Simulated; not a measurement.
# Geometry relaxation, with input and output: ZrPbO₃ (part 1 of 4)

- system: ZrPbO₃ (slab, 20 atoms in the cell)
- method: DFT PBE, scalar-relativistic, plane waves, PAW, no spin polarisation

The structure derives from an entry of the Crystallography Open Database. It belongs to a series of runs on one base structure; here: (0 0 1) slab, atoms relaxed.

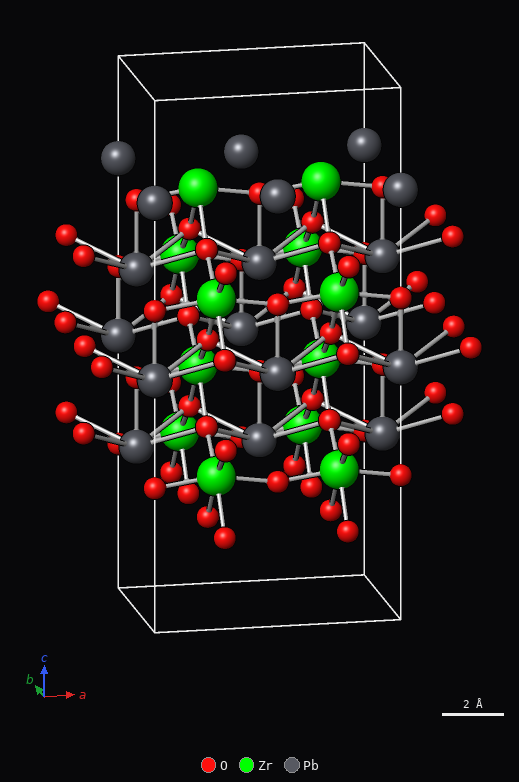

The input geometry (ball-and-stick view of the 2 × 1 repeat of the cell, with the vacuum cut short, seen slightly off an axis; bonded neighbours outside the cell are drawn too). An atom can appear more than once, as a periodic image.

The input:
```yaml
crystal:
  lattice:
    - [4.1641047303, 0.0, 0.0]
    - [0.0, 5.9248999123, 0.0]
    - [0.0, 0.0, 26.239593117]
  atoms:
    - { symbol: O, position: [0.5, 0.7641419716, 0.2858276028] }
    - { symbol: O, position: [0.5, 0.2358580284, 0.2858276028] }
    - { symbol: O, position: [0.0, 0.0, 0.3412608395] }
    - { symbol: Zr, position: [0.5, 0.0, 0.3527446318] }
    - { symbol: Pb, position: [0.0, 0.5, 0.3665518846] }
    - { symbol: O, position: [0.5, 0.2641419716, 0.401701107] }
    - { symbol: O, position: [0.5, 0.7358580284, 0.401701107] }
    - { symbol: O, position: [0.0, 0.5, 0.4571343437] }
    - { symbol: Zr, position: [0.5, 0.5, 0.4686181359] }
    - { symbol: Pb, position: [0.0, 0.0, 0.4824253888] }
    - { symbol: O, position: [0.5, 0.7641419716, 0.5175746112] }
    - { symbol: O, position: [0.5, 0.2358580284, 0.5175746112] }
    - { symbol: O, position: [0.0, 0.0, 0.5730078479] }
    - { symbol: Zr, position: [0.5, 0.0, 0.5844916401] }
    - { symbol: Pb, position: [0.0, 0.5, 0.598298893] }
    - { symbol: O, position: [0.5, 0.2641419716, 0.6334481154] }
    - { symbol: O, position: [0.5, 0.7358580284, 0.6334481154] }
    - { symbol: O, position: [0.0, 0.5, 0.6888813521] }
    - { symbol: Zr, position: [0.5, 0.5, 0.7003651443] }
    - { symbol: Pb, position: [0.0, 0.0, 0.7141723972] }
basis:
  ecutwfc: 420
kpoints:
  mp_grid: { grid: [7, 5, 1] }
hamiltonian:
  xc: pbe
scf:
  occupations: { method: gaussian, width: 0.05 }
output:
  forces: true
  eigenvalues: true
  write_density: true
  write_potential: true
  elf: true
  volumetric_format: npy
relax:
  adjacent_minimum: "off"
  f_tol: 0.02
  max_steps: 60
efield:
  axis: 3
  dipole_correction: true
  ramp_width: 0.04
```

Hardware: 2 threads of Arm Neoverse V1, 24 GiB of memory available, shared host.

Run as:
```bash
dft run input.yaml --threads 2 --pin off --max-ram 5120MiB --backend cpu --events-out ev --progress --plain --runs-dir out
```

Output:
```
Engine: dft, aarch64-unknown-linux-gnu
Pseudopotentials: kind: paw
Pseudopotential: O, paw, valence charge 6, recommended cutoff 420 eV (normal), O.paw
Pseudopotential: Zr, paw, valence charge 12, recommended cutoff 420 eV (normal), Zr.paw
Pseudopotential: Pb, paw, valence charge 14, recommended cutoff 420 eV (normal), Pb.paw
Functional definition: PBE
  parameter kappa = 0.804
  parameter beta = 0.06672455060314922
  exchange = pbe_x(kappa = kappa, mu = beta*pi^2/3)
  correlation = pbe_c(beta = beta)
Crystal: 20 atoms, lattice volume = 647.381 Å³
Basis set: ecut = 420 eV, 12557 PW (Γ), exchange–correlation on 60×80×360 points (8 copies of the dense FFT grid, shifted against one another)
Bands: 108, of which v1, the nominal top of the filled ones, is band 88 counted from 1 (87 counted from 0)
Symmetry: 4 space group operations
Space group: Pmm2 (ITA 25), of the structure as read, at distance tolerance 8.7e-5 Å
k-points: 12 of 35
Non-local potential: O, projectors of the file, l = 0: 2, l = 1: 2, l = 2: 1
Non-local potential: Zr, projectors of the file, l = 0: 3, l = 1: 2, l = 2: 2, l = 3: 2
Non-local potential: Pb, projectors of the file, l = 0: 2, l = 1: 2, l = 2: 2, l = 3: 2
PAW form: soft (Blöchl's): semilocal exchange-correlation on the pseudo side does not see the compensation charge
PAW one-centre angular grid: O, 110 points (default); XC on 64 Gauss nodes
PAW one-centre angular grid: Zr, 590 points (default); XC on 64 Gauss nodes
PAW one-centre angular grid: Pb, 590 points (default); XC on 64 Gauss nodes
Initial density: superposition of atomic densities (neutral atoms: chi_scale 0, normalization atom), corrected by the library's trained network
Initial wavefunctions: pseudopotential atomic-orbital guess
Functional: x = pbe(κ = 0.804, μ = 0.2195149727645171), c = pbe(β = 0.06672455060314922)
SCF iter   1: F=—  HF=-71175.682390 eV  |F-HF|=—  |Δ(HF+E_count)|=         —  Δρ=1.93e-2  dr2=2.23e1  ethr=1.77e-3  p=0.821 e·Å  D=2.29e-1 V/Å  ΔV_dip=-6.02 eV  dr2_dipole=1.79e1  V_vac-E_F(+/−)=3.29/9.31 eV  ⟨swp⟩=7.7  Hψ=5952  notcnv=0  defer=29
efield: sawtooth ramp at fractional position 0.9800 (placed from the atoms, in the widest stretch of the axis that holds none; the zero of the levels goes with the place), width 0.0400; the density the first Hamiltonian is built on has a dipole p = 0.821 e·Å; the dipole correction subtracts the counter field D = 2.29e-1 V/Å, which shifts the + side's vacuum level by -6.02 eV against the − side's; the planar-averaged density in the ramp window peaks in size at 2.9e-5 e/Å³
preconditioner: auto → LDOS  [metal: Δε(μ)=0.029 eV  Ē_g=12.011 eV  σ=0.050 eV  W_gap=0.32  n_scr=124 (ndim 8)  ℏωp=17.5 eV  f_vac=0.476  D(μ)=23.55/eV (n_scr^D=178)  β→1.0]
SCF iter   2: F=—  HF=-71175.510980 eV  |F-HF|=—  |Δ(HF+E_count)|=   1.71e-1  Δρ=1.10e-2  dr2=3.96e-1  ethr=1.77e-3  p=0.754 e·Å  D=2.11e-1 V/Å  ΔV_dip=-5.53 eV  dr2_dipole=6.01e-2  V_vac-E_F(+/−)=3.72/9.26 eV  ⟨swp⟩=2.0  Hψ=1562  notcnv=0  defer=104
SCF iter   3: F=—  HF=-71175.515990 eV  |F-HF|=—  |Δ(HF+E_count)|=   5.01e-3  Δρ=3.44e-3  dr2=1.63e-1  ethr=2.25e-4  p=0.755 e·Å  D=2.11e-1 V/Å  ΔV_dip=-5.53 eV  dr2_dipole=8.50e-2  V_vac-E_F(+/−)=3.73/9.27 eV  ⟨swp⟩=2.0  Hψ=1426  notcnv=0  defer=158
SCF iter   4: F=—  HF=-71175.524606 eV  |F-HF|=—  |Δ(HF+E_count)|=   8.62e-3  Δρ=1.46e-3  dr2=2.92e-2  ethr=9.27e-5  p=0.756 e·Å  D=2.11e-1 V/Å  ΔV_dip=-5.55 eV  dr2_dipole=7.06e-3  V_vac-E_F(+/−)=3.73/9.27 eV  ⟨swp⟩=1.4  Hψ=1143  notcnv=0  defer=158
SCF iter   5: F=—  HF=-71175.528811 eV  |F-HF|=—  |Δ(HF+E_count)|=   4.21e-3  Δρ=9.86e-4  dr2=1.37e-2  ethr=1.66e-5  p=0.752 e·Å  D=2.10e-1 V/Å  ΔV_dip=-5.52 eV  dr2_dipole=3.39e-3  V_vac-E_F(+/−)=3.77/9.28 eV  ⟨swp⟩=2.0  Hψ=1316  notcnv=0  defer=158
SCF iter   6: F=—  HF=-71175.528880 eV  |F-HF|=—  |Δ(HF+E_count)|=   6.95e-5  Δρ=6.70e-4  dr2=7.29e-3  ethr=7.76e-6  p=0.750 e·Å  D=2.10e-1 V/Å  ΔV_dip=-5.50 eV  dr2_dipole=2.00e-3  V_vac-E_F(+/−)=3.79/9.29 eV  ⟨swp⟩=1.9  Hψ=1562  notcnv=0  defer=152
SCF iter   7: F=—  HF=-71175.528586 eV  |F-HF|=—  |Δ(HF+E_count)|=   2.94e-4  Δρ=3.27e-4  dr2=1.83e-3  ethr=4.14e-6  p=0.748 e·Å  D=2.09e-1 V/Å  ΔV_dip=-5.49 eV  dr2_dipole=2.86e-7  V_vac-E_F(+/−)=3.81/9.30 eV  ⟨swp⟩=1.9  Hψ=1432  notcnv=0  defer=150
SCF iter   8: F=—  HF=-71175.528473 eV  |F-HF|=—  |Δ(HF+E_count)|=   1.13e-4  Δρ=1.97e-4  dr2=5.97e-4  ethr=1.04e-6  p=0.748 e·Å  D=2.09e-1 V/Å  ΔV_dip=-5.49 eV  dr2_dipole=2.49e-5  V_vac-E_F(+/−)=3.81/9.30 eV  ⟨swp⟩=2.0  Hψ=1536  notcnv=0  defer=150
SCF iter   9: F=—  HF=-71175.528451 eV  |F-HF|=—  |Δ(HF+E_count)|=   2.21e-5  Δρ=1.60e-4  dr2=3.99e-4  ethr=3.39e-7  p=0.749 e·Å  D=2.09e-1 V/Å  ΔV_dip=-5.49 eV  dr2_dipole=8.04e-5  V_vac-E_F(+/−)=3.81/9.30 eV  ⟨swp⟩=1.9  Hψ=1415  notcnv=0  defer=150
SCF iter  10: F=—  HF=-71175.528461 eV  |F-HF|=—  |Δ(HF+E_count)|=   9.82e-6  Δρ=1.30e-4  dr2=2.60e-4  ethr=2.27e-7  p=0.749 e·Å  D=2.09e-1 V/Å  ΔV_dip=-5.50 eV  dr2_dipole=7.80e-5  V_vac-E_F(+/−)=3.80/9.30 eV  ⟨swp⟩=1.2  Hψ=1149  notcnv=0  defer=150
SCF iter  11: F=—  HF=-71175.528466 eV  |F-HF|=—  |Δ(HF+E_count)|=   5.47e-6  Δρ=8.41e-5  dr2=7.25e-5  ethr=1.48e-7  p=0.749 e·Å  D=2.09e-1 V/Å  ΔV_dip=-5.50 eV  dr2_dipole=9.45e-7  V_vac-E_F(+/−)=3.80/9.30 eV  ⟨swp⟩=1.4  Hψ=1192  notcnv=0  defer=150
SCF iter  12: F=—  HF=-71175.528469 eV  |F-HF|=—  |Δ(HF+E_count)|=   3.09e-6  Δρ=6.28e-5  dr2=4.30e-5  ethr=4.12e-8  p=0.750 e·Å  D=2.10e-1 V/Å  ΔV_dip=-5.50 eV  dr2_dipole=7.11e-8  V_vac-E_F(+/−)=3.80/9.30 eV  ⟨swp⟩=1.5  Hψ=1252  notcnv=0  defer=150
SCF iter  13: F=—  HF=-71175.528472 eV  |F-HF|=—  |Δ(HF+E_count)|=   2.70e-6  Δρ=3.98e-5  dr2=1.48e-5  ethr=2.44e-8  p=0.750 e·Å  D=2.10e-1 V/Å  ΔV_dip=-5.50 eV  dr2_dipole=9.63e-8  V_vac-E_F(+/−)=3.80/9.30 eV  ⟨swp⟩=2.0  Hψ=1406  notcnv=0  defer=150
SCF iter  14: F=-71175.528473 eV  HF=-71175.528474 eV  |F-HF|=8.88e-7  |Δ(HF+E_count)|=   2.12e-6  Δρ=1.64e-5  dr2=2.20e-6  ethr=5.68e-9  p=0.750 e·Å  D=2.09e-1 V/Å  ΔV_dip=-5.50 eV  dr2_dipole=2.46e-9  V_vac-E_F(+/−)=3.80/9.30 eV  ⟨swp⟩=21.6  Hψ=13547  notcnv=0
SCF 1 converged in 14 iterations: F = -71175.528473 eV  dr2 = 2.20e-6
  Residual-converged pass: ⟨swp⟩=1.0  Hψ=1344  notcnv=0  max |occ|·‖R‖ = 7.0e-9 eV (tolerance 1.0e-8 eV)  dr2=2.20e-6  dr2_onsite=7.52e-8  max |Δocc| = 1.7e-10
  greatest PAW one-centre occupation: 0.995 electrons in one spin orbital (limit 2), on the Zr atom at site 18 (counted from 0), in its partial waves of l = 0
relax step   1: F+E_penalty+E_count = -71175.52847333 eV  Δ(F+E_penalty+E_count) = +0.000e0 eV  max|allowed force component| = 3.040e0 eV/Å  Δτ_max = 0.0000 Å  (14 SCF iters, dr2 threshold 1.00e-5 eV, accepted)
Initial density: handed on by an earlier stage of this run
Initial wavefunctions: those handed on with the density
SCF iter   1: F=—  HF=-71177.497647 eV  |F-HF|=—  |Δ(HF+E_count)|=         —  Δρ=2.17e-2  dr2=1.71e1  ethr=3.10e-3  p=0.750 e·Å  D=2.09e-1 V/Å  ΔV_dip=-5.50 eV  dr2_dipole=1.28e1  V_vac-E_F(+/−)=4.03/9.53 eV  ⟨swp⟩=5.5  Hψ=3565  notcnv=0  defer=67
efield: sawtooth ramp at fractional position 0.9800 (handed on by an earlier solve), width 0.0400; the density the first Hamiltonian is built on has a dipole p = 0.750 e·Å; the dipole correction subtracts the counter field D = 2.09e-1 V/Å, which shifts the + side's vacuum level by -5.50 eV against the − side's; the planar-averaged density in the ramp window peaks in size at 5.7e-6 e/Å³
preconditioner: auto → LDOS  [metal: Δε(μ)=0.011 eV  Ē_g=12.083 eV  σ=0.050 eV  W_gap=0.13  n_scr=124 (ndim 8)  ℏωp=17.5 eV  f_vac=0.477  D(μ)=14.94/eV (n_scr^D=96)  β→1.0]
SCF iter   2: F=—  HF=-71177.252099 eV  |F-HF|=—  |Δ(HF+E_count)|=   2.46e-1  Δρ=1.05e-2  dr2=3.23e0  ethr=3.10e-3  p=0.813 e·Å  D=2.27e-1 V/Å  ΔV_dip=-5.96 eV  dr2_dipole=2.14e0  V_vac-E_F(+/−)=3.32/9.28 eV  ⟨swp⟩=2.0  Hψ=1562  notcnv=0  defer=170
SCF iter   3: F=—  HF=-71177.224703 eV  |F-HF|=—  |Δ(HF+E_count)|=   2.74e-2  Δρ=4.09e-3  dr2=3.47e-1  ethr=1.84e-3  p=0.772 e·Å  D=2.16e-1 V/Å  ΔV_dip=-5.66 eV  dr2_dipole=1.39e-1  V_vac-E_F(+/−)=3.62/9.28 eV  ⟨swp⟩=2.0  Hψ=1231  notcnv=0  defer=170
SCF iter   4: F=—  HF=-71177.208659 eV  |F-HF|=—  |Δ(HF+E_count)|=   1.60e-2  Δρ=3.04e-3  dr2=1.49e-1  ethr=1.97e-4  p=0.754 e·Å  D=2.11e-1 V/Å  ΔV_dip=-5.53 eV  dr2_dipole=2.22e-2  V_vac-E_F(+/−)=3.69/9.23 eV  ⟨swp⟩=2.0  Hψ=1647  notcnv=0  defer=173
SCF iter   5: F=—  HF=-71177.210979 eV  |F-HF|=—  |Δ(HF+E_count)|=   2.32e-3  Δρ=3.77e-3  dr2=3.25e-1  ethr=8.45e-5  p=0.737 e·Å  D=2.06e-1 V/Å  ΔV_dip=-5.40 eV  dr2_dipole=1.91e-1  V_vac-E_F(+/−)=3.76/9.16 eV  ⟨swp⟩=2.2  Hψ=1866  notcnv=0  defer=166  recentre
SCF iter   6: F=—  HF=-71177.203314 eV  |F-HF|=—  |Δ(HF+E_count)|=   7.67e-3  Δρ=2.17e-3  dr2=5.24e-2  ethr=8.45e-5  p=0.736 e·Å  D=2.06e-1 V/Å  ΔV_dip=-5.40 eV  dr2_dipole=2.42e-3  V_vac-E_F(+/−)=3.74/9.13 eV  ⟨swp⟩=2.0  Hψ=1376  notcnv=0  defer=166
SCF iter   7: F=—  HF=-71177.203306 eV  |F-HF|=—  |Δ(HF+E_count)|=   8.14e-6  Δρ=1.80e-3  dr2=5.20e-2  ethr=2.97e-5  p=0.729 e·Å  D=2.04e-1 V/Å  ΔV_dip=-5.35 eV  dr2_dipole=2.04e-2  V_vac-E_F(+/−)=3.75/9.09 eV  ⟨swp⟩=2.0  Hψ=1388  notcnv=0  defer=166
SCF iter   8: F=—  HF=-71177.202792 eV  |F-HF|=—  |Δ(HF+E_count)|=   5.14e-4  Δρ=1.10e-3  dr2=1.36e-2  ethr=2.96e-5  p=0.728 e·Å  D=2.04e-1 V/Å  ΔV_dip=-5.34 eV  dr2_dipole=6.91e-5  V_vac-E_F(+/−)=3.73/9.07 eV  ⟨swp⟩=1.9  Hψ=1267  notcnv=0  defer=166
SCF iter   9: F=—  HF=-71177.202802 eV  |F-HF|=—  |Δ(HF+E_count)|=   1.08e-5  Δρ=7.63e-4  dr2=7.09e-3  ethr=7.75e-6  p=0.728 e·Å  D=2.04e-1 V/Å  ΔV_dip=-5.34 eV  dr2_dipole=5.34e-4  V_vac-E_F(+/−)=3.73/9.07 eV  ⟨swp⟩=2.0  Hψ=1709  notcnv=0  defer=166
SCF iter  10: F=—  HF=-71177.202814 eV  |F-HF|=—  |Δ(HF+E_count)|=   1.12e-5  Δρ=5.34e-4  dr2=2.87e-3  ethr=4.03e-6  p=0.729 e·Å  D=2.04e-1 V/Å  ΔV_dip=-5.34 eV  dr2_dipole=8.82e-6  V_vac-E_F(+/−)=3.74/9.08 eV  ⟨swp⟩=2.0  Hψ=1506  notcnv=0  defer=164
SCF iter  11: F=—  HF=-71177.202786 eV  |F-HF|=—  |Δ(HF+E_count)|=   2.76e-5  Δρ=2.88e-4  dr2=9.97e-4  ethr=1.63e-6  p=0.730 e·Å  D=2.04e-1 V/Å  ΔV_dip=-5.35 eV  dr2_dipole=2.92e-4  V_vac-E_F(+/−)=3.74/9.10 eV  ⟨swp⟩=1.9  Hψ=1287  notcnv=0  defer=164
SCF iter  12: F=—  HF=-71177.202864 eV  |F-HF|=—  |Δ(HF+E_count)|=   7.84e-5  Δρ=1.97e-4  dr2=3.54e-4  ethr=5.67e-7  p=0.731 e·Å  D=2.04e-1 V/Å  ΔV_dip=-5.36 eV  dr2_dipole=8.61e-6  V_vac-E_F(+/−)=3.74/9.10 eV  ⟨swp⟩=2.0  Hψ=1410  notcnv=0  defer=164
SCF iter  13: F=—  HF=-71177.202877 eV  |F-HF|=—  |Δ(HF+E_count)|=   1.22e-5  Δρ=1.15e-4  dr2=1.52e-4  ethr=2.01e-7  p=0.732 e·Å  D=2.05e-1 V/Å  ΔV_dip=-5.37 eV  dr2_dipole=2.79e-5  V_vac-E_F(+/−)=3.74/9.11 eV  ⟨swp⟩=2.0  Hψ=1885  notcnv=0  defer=164
SCF iter  14: F=-71177.202837 eV  HF=-71177.202886 eV  |F-HF|=4.82e-5  |Δ(HF+E_count)|=   9.00e-6  Δρ=6.10e-5  dr2=5.18e-5  ethr=5.68e-8  p=0.732 e·Å  D=2.05e-1 V/Å  ΔV_dip=-5.37 eV  dr2_dipole=1.80e-5  V_vac-E_F(+/−)=3.74/9.11 eV  ⟨swp⟩=21.6  Hψ=14902  notcnv=0
SCF 2 converged in 14 iterations: F = -71177.202837 eV  dr2 = 5.18e-5
relax step   2: F+E_penalty+E_count = -71177.20283742 eV  Δ(F+E_penalty+E_count) = -1.674e0 eV  max|allowed force component| = 2.379e0 eV/Å  Δτ_max = 0.1961 Å  (14 SCF iters, dr2 threshold 1.00e-4 eV, accepted)
[... from here on the SCF iterations and repeated set-up lines of each step are left out, up to the last step ...]
SCF 3 converged in 13 iterations: F = -71178.743149 eV  dr2 = 7.67e-5
relax step   3: F+E_penalty+E_count = -71178.74314884 eV  Δ(F+E_penalty+E_count) = -1.540e0 eV  max|allowed force component| = 1.358e0 eV/Å  Δτ_max = 0.1948 Å  (13 SCF iters, dr2 threshold 1.00e-4 eV, accepted)
SCF 4 converged in 12 iterations: F = -71180.178827 eV  dr2 = 2.53e-5
relax step   4: F+E_penalty+E_count = -71180.17882672 eV  Δ(F+E_penalty+E_count) = -1.436e0 eV  max|allowed force component| = 1.257e0 eV/Å  Δτ_max = 0.1952 Å  (12 SCF iters, dr2 threshold 1.00e-4 eV, accepted)
SCF 5 converged in 10 iterations: F = -71181.766182 eV  dr2 = 8.35e-5
relax step   5: F+E_penalty+E_count = -71181.76618237 eV  Δ(F+E_penalty+E_count) = -1.587e0 eV  max|allowed force component| = 1.459e0 eV/Å  Δτ_max = 0.1956 Å  (10 SCF iters, dr2 threshold 1.00e-4 eV, accepted)
SCF 6 converged in 11 iterations: F = -71183.093380 eV  dr2 = 9.23e-5
relax step   6: F+E_penalty+E_count = -71183.09337978 eV  Δ(F+E_penalty+E_count) = -1.327e0 eV  max|allowed force component| = 1.166e0 eV/Å  Δτ_max = 0.1950 Å  (11 SCF iters, dr2 threshold 1.00e-4 eV, accepted)
SCF 7 converged in 14 iterations: F = -71183.965301 eV  dr2 = 3.72e-5
relax step   7: F+E_penalty+E_count = -71183.96530123 eV  Δ(F+E_penalty+E_count) = -8.719e-1 eV  max|allowed force component| = 1.440e0 eV/Å  Δτ_max = 0.1951 Å  (14 SCF iters, dr2 threshold 1.00e-4 eV, accepted)
SCF 8 converged in 14 iterations: F = -71184.570476 eV  dr2 = 3.86e-5
relax step   8: F+E_penalty+E_count = -71184.57047587 eV  Δ(F+E_penalty+E_count) = -6.052e-1 eV  max|allowed force component| = 1.508e0 eV/Å  Δτ_max = 0.1953 Å  (14 SCF iters, dr2 threshold 1.00e-4 eV, accepted)
SCF 9 converged in 10 iterations: F = -71185.159123 eV  dr2 = 5.08e-5
relax step   9: F+E_penalty+E_count = -71185.15912275 eV  Δ(F+E_penalty+E_count) = -5.886e-1 eV  max|allowed force component| = 1.569e0 eV/Å  Δτ_max = 0.1950 Å  (10 SCF iters, dr2 threshold 1.00e-4 eV, accepted)
SCF 10 converged in 10 iterations: F = -71185.691489 eV  dr2 = 6.34e-5
```

Time and hardware: the PBE relaxation behind this (20 atoms in its input) took 32 min of wall time on 2 threads of Arm Neoverse V1. The machine was shared with other jobs. The program was a development build.
